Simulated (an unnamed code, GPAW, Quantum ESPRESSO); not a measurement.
# Angle-resolved view of the (110) face of bcc Rb (4-atom slab), part 6 of 7

How far below the vacuum do the levels of the (110) face of bcc Rb (4-atom slab) lie, and where along the normal do they sit?

unnamed code, Quantum ESPRESSO 7.5 and GPAW 26.7.0; DFT, PBE, plane-wave PAW, default files, scalar-relativistic (the session's first sound run).

So far, work function, upper face (eV): step 3 (relaxing the atoms, PBE) 2.26; step 4 (bands by layer, PBE) 2.26; step 5 (with LDA) 2.41; step 7 (Quantum ESPRESSO: planar potential) 2.26.

**9. Quantum ESPRESSO: bands**

Level of this step: DFT, PBE, plane waves, ultrasoft GBRV pseudopotentials, scalar-relativistic (Quantum ESPRESSO).

The bands are solved at chosen points on the fixed potential, and their plane-wave coefficients give each state's share by layer.

bands.in

```
&control
  calculation = 'bands'
  prefix = 'pes'
  outdir = './tmp'
  pseudo_dir = './pp'
  verbosity = 'high'
/
&system
  ibrav = 0
  nat = 4
  ntyp = 1
  ecutwfc = 40.0
  ecutrho = 200.0
  occupations = 'smearing'
  nbnd = 36
  smearing = 'fd'
  degauss = 0.00367
/
&electrons
  conv_thr = 2.4e-08
  mixing_beta = 0.3
  electron_maxstep = 120
  mixing_mode = 'local-TF'
  diago_full_acc = .true.
/
ATOMIC_SPECIES
Rb 85.4678 rb_pbe_v1.uspp.F.UPF
CELL_PARAMETERS angstrom
 4.854072388 0.000000000 0.000000000
 -6.472096518 4.576463336 0.000000000
 0.000000000 0.000000000 27.890000526
ATOMIC_POSITIONS crystal
Rb 0.000000000 0.000000000 0.713158844
Rb 0.000000000 0.500000000 0.571052948
Rb 0.000000000 0.000000000 0.428947052
Rb 0.000000000 0.500000000 0.286841156
K_POINTS crystal
40
 0.50000000 0.00000000 0.00000000 1
 0.45833333 0.00000000 0.00000000 1
 0.41666667 0.00000000 0.00000000 1
 0.37500000 0.00000000 0.00000000 1
 0.33333333 0.00000000 0.00000000 1
 0.29166667 0.00000000 0.00000000 1
 ! [... 32 more points ...]
 0.05000000 0.05000000 0.00000000 1
 0.02500000 0.02500000 0.00000000 1
```

Run with:

```bash
$ OMP_NUM_THREADS=1 mpirun -n 4 pw.x -nk 4 -in bands.in > bands.out
```

The program printed:

```text
[banner, memory and clock lines left out]
Program PWSCF v.7.5 starts

          URL

     Atomic positions and unit cell read from directory:
     ./tmp/pes.save/

     Message from routine setup:
     using ibrav=0 with symmetry is DISCOURAGED, use correct ibrav instead

     G-vector sticks info

     bravais-lattice index     =            0
     lattice parameter (alat)  =       9.1729  a.u.
     unit-cell volume          =    4181.0115 (a.u.)^3
     number of atoms/cell      =            4
     number of atomic types    =            1
     number of electrons       =        36.00
     number of Kohn-Sham states=           36
     kinetic-energy cutoff     =      40.0000  Ry
     charge density cutoff     =     200.0000  Ry
     Exchange-correlation= SLA  PW   PBE  PBE
                           (   1   4   3   4   0   0   0)

     celldm(1)=   9.172867  celldm(2)=   0.000000  celldm(3)=   0.000000
     celldm(4)=   0.000000  celldm(5)=   0.000000  celldm(6)=   0.000000

     crystal axes: (cart. coord. in units of alat)
               a(1) = (   1.000000   0.000000   0.000000 )
               a(2) = (  -1.333333   0.942809   0.000000 )
               a(3) = (   0.000000   0.000000   5.745691 )

     reciprocal axes: (cart. coord. in units 2 pi/alat)
               b(1) = (  1.000000  1.414214 -0.000000 )
               b(2) = (  0.000000  1.060660  0.000000 )
               b(3) = (  0.000000 -0.000000  0.174043 )

     PseudoPot. # 1 for Rb read from file:
     ./pp/rb_pbe_v1.uspp.F.UPF
     Pseudo is Ultrasoft + core correction, Zval =  9.0
     Generated by new atomic code, or converted to UPF format
     Using radial grid of  881 points,  6 beta functions with:
                l(1) =   0
                l(2) =   0
                l(3) =   1
                l(4) =   1
                l(5) =   2
                l(6) =   2
     Q(r) pseudized with  8 coefficients,  rinner =    1.900   1.900   1.900
                                                       1.900   1.900

     atomic species   valence    mass     pseudopotential
     Rb                9.00    85.46780     Rb( 1.00)

      4 Sym. Ops., with inversion, found ( 2 have fractional translation)

                                    s                        frac. trans.

      isym =  1     identity

 cryst.   s( 1) = (     1          0          0      )
                  (     0          1          0      )
                  (     0          0          1      )

 cart.    s( 1) = (  1.0000000  0.0000000  0.0000000 )
                  (  0.0000000  1.0000000  0.0000000 )
                  (  0.0000000  0.0000000  1.0000000 )

      isym =  2     180 deg rotation - cart. axis [0,0,1]

 cryst.   s( 2) = (    -1          0          0      )
                  (     0         -1          0      )
                  (     0          0          1      )

 cart.    s( 2) = ( -1.0000000 -0.0000000  0.0000000 )
                  (  0.0000000 -1.0000000  0.0000000 )
                  (  0.0000000  0.0000000  1.0000000 )

      isym =  3     inversion

 cryst.   s( 3) = (    -1          0          0      )    f =(  0.0000000 )
                  (     0         -1          0      )       (  0.5000000 )
                  (     0          0         -1      )       (  0.0000000 )

 cart.    s( 3) = ( -1.0000000 -0.0000000  0.0000000 )    f =( -0.6666667 )
                  (  0.0000000 -1.0000000  0.0000000 )       (  0.4714045 )
                  (  0.0000000  0.0000000 -1.0000000 )       (  0.0000000 )

      isym =  4     inv. 180 deg rotation - cart. axis [0,0,1]

 cryst.   s( 4) = (     1          0          0      )    f =(  0.0000000 )
                  (     0          1          0      )       ( -0.5000000 )
                  (     0          0         -1      )       (  0.0000000 )

 cart.    s( 4) = (  1.0000000  0.0000000  0.0000000 )    f =(  0.6666667 )
                  (  0.0000000  1.0000000  0.0000000 )       ( -0.4714045 )
                  (  0.0000000  0.0000000 -1.0000000 )       (  0.0000000 )

   Cartesian axes

     site n.     atom                  positions (alat units)
         1        Rb     tau(   1) = (   0.0000000   0.0000000   4.0975904  )
         2        Rb     tau(   2) = (  -0.6666667   0.4714045   3.2810938  )
         3        Rb     tau(   3) = (   0.0000000   0.0000000   2.4645973  )
         4        Rb     tau(   4) = (  -0.6666667   0.4714045   1.6481007  )

   Crystallographic axes

     site n.     atom                  positions (cryst. coord.)
         1        Rb     tau(   1) = (  0.0000000  0.0000000  0.7131588  )
         2        Rb     tau(   2) = (  0.0000000  0.5000000  0.5710529  )
         3        Rb     tau(   3) = (  0.0000000  0.0000000  0.4289471  )
         4        Rb     tau(   4) = (  0.0000000  0.5000000  0.2868412  )

     number of k points=    40  Fermi-Dirac smearing, width (Ry)=  0.0037
                       cart. coord. in units 2pi/alat
        k(    1) = (   0.5000000   0.7071068   0.0000000), wk =   0.0500000
        k(    2) = (   0.4583333   0.6481812   0.0000000), wk =   0.0500000
        k(    3) = (   0.4166667   0.5892557   0.0000000), wk =   0.0500000
        k(    4) = (   0.3750000   0.5303301   0.0000000), wk =   0.0500000
        k(    5) = (   0.3333333   0.4714045   0.0000000), wk =   0.0500000
        k(    6) = (   0.2916667   0.4124790   0.0000000), wk =   0.0500000
        k(    7) = (   0.2500000   0.3535534   0.0000000), wk =   0.0500000
        k(    8) = (   0.2083333   0.2946278   0.0000000), wk =   0.0500000
        k(    9) = (   0.1666667   0.2357023   0.0000000), wk =   0.0500000
        k(   10) = (   0.1250000   0.1767767   0.0000000), wk =   0.0500000
        k(   11) = (   0.0833333   0.1178511   0.0000000), wk =   0.0500000
        k(   12) = (   0.0416667   0.0589256   0.0000000), wk =   0.0500000
        k(   13) = (   0.0000000   0.0000000   0.0000000), wk =   0.0500000
        k(   14) = (   0.0000000   0.0662913   0.0000000), wk =   0.0500000
        k(   15) = (   0.0000000   0.1325825   0.0000000), wk =   0.0500000
        k(   16) = (   0.0000000   0.1988738   0.0000000), wk =   0.0500000
[...]
cryst. coord.
[...]
k(   33) = (   0.2000000   0.2000000   0.0000000), wk =   0.0500000
        k(   34) = (   0.1750000   0.1750000   0.0000000), wk =   0.0500000
        k(   35) = (   0.1500000   0.1500000   0.0000000), wk =   0.0500000
        k(   36) = (   0.1250000   0.1250000   0.0000000), wk =   0.0500000
        k(   37) = (   0.1000000   0.1000000   0.0000000), wk =   0.0500000
        k(   38) = (   0.0750000   0.0750000   0.0000000), wk =   0.0500000
        k(   39) = (   0.0500000   0.0500000   0.0000000), wk =   0.0500000
        k(   40) = (   0.0250000   0.0250000   0.0000000), wk =   0.0500000

     Dense  grid:   199847 G-vectors     FFT dimensions: (  45,  72, 240)

     Smooth grid:   143007 G-vectors     FFT dimensions: (  40,  64, 216)

     The potential is recalculated from file :
     ./tmp/pes.save/charge-density

     negative rho (up, down):  2.866E-01 0.000E+00
     Starting wfcs are   40 randomized atomic wfcs

     Band Structure Calculation
     Davidson diagonalization with overlap

     Computing kpt #:     1  of    10 on this pool

     Computing kpt #:     2  of    10 on this pool

     Computing kpt #:     3  of    10 on this pool

     Computing kpt #:     4  of    10 on this pool

     Computing kpt #:     5  of    10 on this pool

     Computing kpt #:     6  of    10 on this pool

     Computing kpt #:     7  of    10 on this pool

     Computing kpt #:     8  of    10 on this pool

     Computing kpt #:     9  of    10 on this pool

     Computing kpt #:    10  of    10 on this pool

     ethr =  6.67E-11,  avg # of iterations = 64.9

     End of band structure calculation

          k = 0.5000 0.7071 0.0000 ( 17886 PWs)   bands (ev):

   -28.7646 -28.7646 -28.5775 -28.5755 -12.8929 -12.8929 -12.8625 -12.8622
   -12.8507 -12.8507 -12.7220 -12.7068 -12.6892 -12.6745 -12.6689 -12.6366
     0.6580   1.0024   1.1307   1.2236   1.4067   1.4153   1.5516   2.0467
     2.0613   2.8855   2.9666   3.1277   3.1746   3.2622   3.4717   3.4913
     3.8554   4.0144   4.1471   4.1518

          k = 0.4583 0.6482 0.0000 ( 17856 PWs)   bands (ev):

   -28.7647 -28.7647 -28.5775 -28.5756 -12.8913 -12.8913 -12.8626 -12.8624
   -12.8512 -12.8512 -12.7203 -12.7053 -12.6897 -12.6772 -12.6663 -12.6371
     0.7029   1.0451   1.1439   1.2400   1.4298   1.4392   1.5205   2.0670
     2.0839   2.6029   2.7401   2.9378   3.2530   3.2657   3.4599   3.6904
     3.8372   3.9299   4.1388   4.2968

          k = 0.4167 0.5893 0.0000 ( 17872 PWs)   bands (ev):

   -28.7648 -28.7648 -28.5776 -28.5759 -12.8865 -12.8865 -12.8629 -12.8629
   -12.8526 -12.8525 -12.7151 -12.7009 -12.6909 -12.6815 -12.6621 -12.6387
     0.8348   1.1682   1.1839   1.2890   1.3805   1.4674   1.4979   2.1275
     2.1526   2.2342   2.3403   2.7122   2.9899   3.1310   3.4793   3.7952
     3.8060   4.0985   4.3085   4.3895

          k = 0.3750 0.5303 0.0000 ( 17872 PWs)   bands (ev):

   -28.7651 -28.7651 -28.5777 -28.5764 -12.8790 -12.8789 -12.8638 -12.8636
   -12.8541 -12.8539 -12.7070 -12.6940 -12.6922 -12.6853 -12.6579 -12.6413
     1.0426   1.0758   1.2524   1.3138   1.3484   1.3703   1.6077   1.9294
     2.0742   2.2266   2.2699   2.5293   2.6022   3.0012   3.4971   3.7573
     3.9487   4.2913   4.3358   4.3513

          k = 0.3333 0.4714 0.0000 ( 17836 PWs)   bands (ev):

[...]
3.9404   4.1514   4.1799   4.3944

          k = 0.2917 0.4125 0.0000 ( 17821 PWs)   bands (ev):

[...]
3.7532   3.8044   4.3854   4.4212

          k = 0.2500 0.3536 0.0000 ( 17811 PWs)   bands (ev):

[...]
3.6327   3.9260   4.2144   4.2889

          k = 0.2083 0.2946 0.0000 ( 17811 PWs)   bands (ev):

[...]
3.7490   4.1187   4.1273   4.2959

          k = 0.1667 0.2357 0.0000 ( 17843 PWs)   bands (ev):

[...]
3.9237   4.2638   4.3401   4.3660

          k = 0.1250 0.1768 0.0000 ( 17859 PWs)   bands (ev):

[...]
4.1547   4.3146   4.4429   4.6280

          k = 0.0833 0.1179 0.0000 ( 17855 PWs)   bands (ev):

[...]
4.4108   4.5040   4.5808   4.7569

          k = 0.0417 0.0589 0.0000 ( 17833 PWs)   bands (ev):

[...]
4.4195   4.6397   4.6674   4.7327

          k = 0.0000 0.0000 0.0000 ( 17831 PWs)   bands (ev):

[...]
4.4725   4.5332   4.6514   4.7361

          k = 0.0000 0.0663 0.0000 ( 17847 PWs)   bands (ev):

[...]
4.4151   4.5529   4.5714   4.6160

          k = 0.0000 0.1326 0.0000 ( 17863 PWs)   bands (ev):

[...]
4.3946   4.4725   4.5304   4.5327

          k = 0.0000 0.1989 0.0000 ( 17866 PWs)   bands (ev):

[...]
4.4631   4.4810   4.5535   4.5707

[...]
k = 0.2000 0.4950 0.0000 ( 17867 PWs)   bands (ev):

[...]
3.8554   4.0014   4.1417   4.4397

          k = 0.1750 0.4331 0.0000 ( 17844 PWs)   bands (ev):

[...]
3.8349   3.9707   4.3402   4.4026

          k = 0.1500 0.3712 0.0000 ( 17839 PWs)   bands (ev):

[...]
3.8706   4.1188   4.3061   4.3480

          k = 0.1250 0.3094 0.0000 ( 17826 PWs)   bands (ev):

[...]
3.9656   4.1792   4.3254   4.4479

          k = 0.1000 0.2475 0.0000 ( 17831 PWs)   bands (ev):

[...]
4.1644   4.2830   4.3861   4.5664

          k = 0.0750 0.1856 0.0000 ( 17854 PWs)   bands (ev):

[...]
4.3237   4.4196   4.4513   4.6932

          k = 0.0500 0.1237 0.0000 ( 17865 PWs)   bands (ev):

   -28.7687 -28.7687 -28.5817 -28.5795 -12.8775 -12.8771 -12.8194 -12.8192
   -12.8063 -12.8063 -12.6936 -12.6591 -12.6398 -12.6379 -12.6284 -12.6272
    -1.4544  -1.1129  -0.5494   0.1432   1.0743   1.4975   2.0440   2.6794
     2.7323   2.7645   2.8605   3.1882   3.5727   3.6137   3.6843   4.1041
     4.4084   4.5859   4.6025   4.7139

          k = 0.0250 0.0619 0.0000 ( 17852 PWs)   bands (ev):

   -28.7689 -28.7689 -28.5820 -28.5796 -12.8787 -12.8781 -12.8143 -12.8142
   -12.8029 -12.8029 -12.6951 -12.6528 -12.6414 -12.6335 -12.6245 -12.6242
    -1.5611  -1.2167  -0.6507   0.0419   1.0234   1.4263   1.9877   2.6875
     2.7382   2.8723   3.0458   3.3757   3.6026   3.7072   3.7718   4.1170
     4.4218   4.6171   4.6502   4.7110

     XML data file, pseudopotentials, collected wavefunctions

```

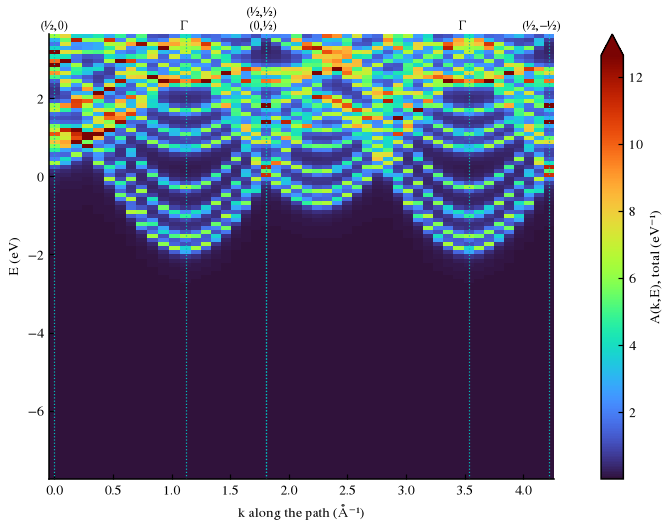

A(k,E), total over k along the path and E. Zero: Fermi level.

Peaks of A(k,E) at the labelled points: for each region the eleven nearest the zero at most, each over 6 % of that point's highest, and the highest may be left out; weight and spread sum the levels within three half widths or 0.3 eV, so near peaks share levels. Peaks of the spectral function, the first 40 of 126 rows:

| point | weight on | E (eV) | A (1/eV) | weight near the peak | rms spread of levels (eV) |
| --- | --- | --- | --- | --- | --- |
| (½,0) | total | 0.36 | 6.611 | 1 | 0 |
| (½,0) | total | 0.72 | 7.889 | 3 | 0.091 |
| (½,0) | total | 0.84 | 9.266 | 5 | 0.159 |
| (½,0) | total | 0.92 | 9.135 | 5 | 0.159 |
| (½,0) | total | 1.12 | 14.22 | 5 | 0.15 |
| (½,0) | total | 1.26 | 8.288 | 3 | 0.066 |
| (½,0) | total | 1.76 | 12.75 | 2 | 0.007 |
| (½,0) | total | 2.6 | 9.035 | 4 | 0.117 |
| (½,0) | total | 2.66 | 9.335 | 4 | 0.117 |
| (½,0) | total | 2.86 | 12.59 | 5 | 0.138 |
| (½,0) | total | 2.96 | 9.913 | 6 | 0.186 |
| (½,0) | top | 0.36 | 1.004 | 0.145 | 0 |
| (½,0) | top | 0.72 | 2.42 | 0.733 | 0.1 |
| (½,0) | top | 0.84 | 1.639 | 1.223 | 0.17 |
| (½,0) | top | 0.94 | 2.158 | 1.223 | 0.17 |
| (½,0) | top | 1.12 | 3.424 | 1.027 | 0.134 |
| (½,0) | top | 1.26 | 1.431 | 0.636 | 0.058 |
| (½,0) | top | 1.76 | 5.769 | 0.916 | 0.007 |
| (½,0) | top | 2.6 | 2.454 | 1.094 | 0.12 |
| (½,0) | top | 2.86 | 3.888 | 1.358 | 0.136 |
| (½,0) | top | 2.96 | 2.669 | 1.442 | 0.166 |
| (½,0) | top | 3.2 | 2.652 | 0.658 | 0.109 |
| (½,0) | middle | 0.36 | 2.374 | 0.369 | 0 |
| (½,0) | middle | 0.84 | 2.846 | 1.229 | 0.144 |
| (½,0) | middle | 1.12 | 4.928 | 1.503 | 0.154 |
| (½,0) | middle | 1.26 | 2.705 | 1.057 | 0.066 |
| (½,0) | middle | 2.68 | 3.005 | 0.952 | 0.149 |
| (½,0) | middle | 2.98 | 2.188 | 1.088 | 0.118 |
| (½,0) | middle | 3.18 | 4.572 | 1.051 | 0.109 |
| (½,0) | middle | 3.56 | 2.46 | 0.575 | 0.081 |
| Γ | total | -1.88 | 6.369 | 1 | 0 |
| Γ | total | -1.54 | 6.547 | 1 | 0 |
| Γ | total | -0.98 | 6.451 | 1 | 0 |
| Γ | total | -0.28 | 6.424 | 1 | 0 |
| Γ | total | 0.72 | 6.482 | 1 | 0 |
| Γ | total | 1.12 | 6.365 | 1 | 0 |
| Γ | total | 1.68 | 6.538 | 1 | 0 |
| Γ | total | 2.42 | 9.87 | 3 | 0.117 |
| Γ | total | 2.66 | 7.453 | 4 | 0.178 |
| Γ | total | 2.82 | 7.257 | 2 | 0.087 |

Levels are drawn here with a half width of 0.05 eV, so heights of A(k,E) don't compare between steps with other widths.

(Continued in part 7 of 7.)

[Logs are printed without paths, hosts, clocks, repeated set-up lines and the standing remarks that a program may print on its own settings, such as how far it seeks lower states.]

[Hosts, paths, dates, database ids (printed as entryN), source tags and the programs' standing remarks are cut or masked in the printed files.]

[Maps of the electrostatic potential energy from the unnamed code leave out the sawtooth potential of an applied field or a dipole correction, so their vacuum need not be flat; work functions include it.]
